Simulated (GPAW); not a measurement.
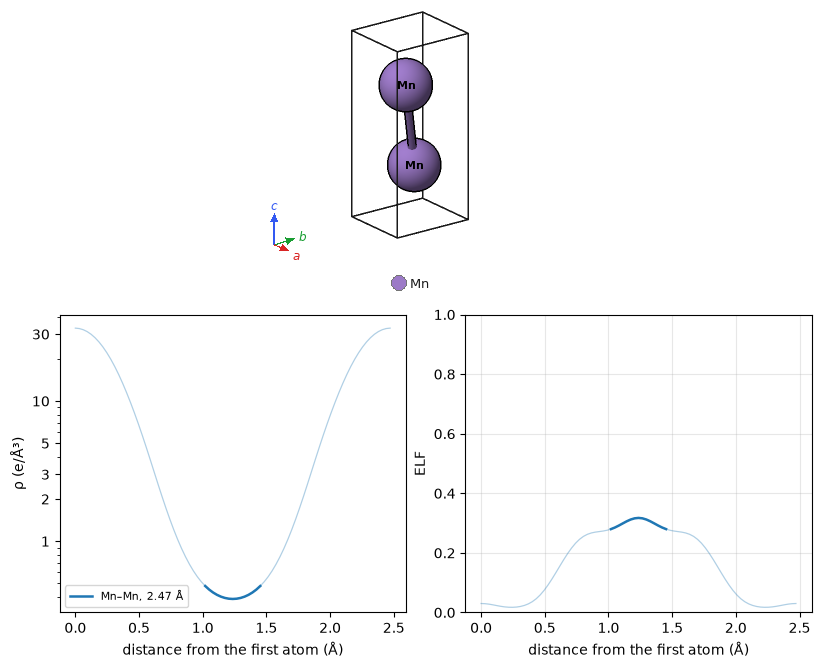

Figure 1: Mn. Valence electron density and ELF along straight lines between neighbouring atoms. Thin, pale parts lie inside the atomic spheres. The structure is drawn too.

Space group P6₃/mmc; a structure from a database of computed crystals, not necessarily the ambient phase; computed pressure about −19 GPa in this cell; spin-polarised.

The calculation used GPAW 26.7.0, Kohn-Sham DFT of a periodic cell, LDA, GPAW PAW data sets (gpaw-data 1.2.1).

The density is the valence pseudo-density of a PAW calculation; it isn't the true density close to the nuclei.

```cif
data_structure
_symmetry_space_group_name_H-M 'P 1'
_symmetry_Int_Tables_number 1
_cell_length_a 2.4836
_cell_length_b 2.4836
_cell_length_c 4.0262
_cell_angle_alpha 90.000
_cell_angle_beta 90.000
_cell_angle_gamma 120.000
_cell_volume 21.51
loop_
_atom_site_label
_atom_site_type_symbol
_atom_site_fract_x
_atom_site_fract_y
_atom_site_fract_z
_atom_site_occupancy
Mn1 Mn 0.33333 0.66667 0.25000 1
Mn2 Mn 0.66667 0.33333 0.75000 1
```

> What can be read from the curves?

Mn–Mn (2.47 Å): ρ is about 0.39 e/Å³ halfway; the ELF is about 0.30 at the midpoint.

Run time: the LDA single point behind this (2 atoms in its input) took 54 s of wall time on one thread of Arm Neoverse V1. The host was shared with other jobs.
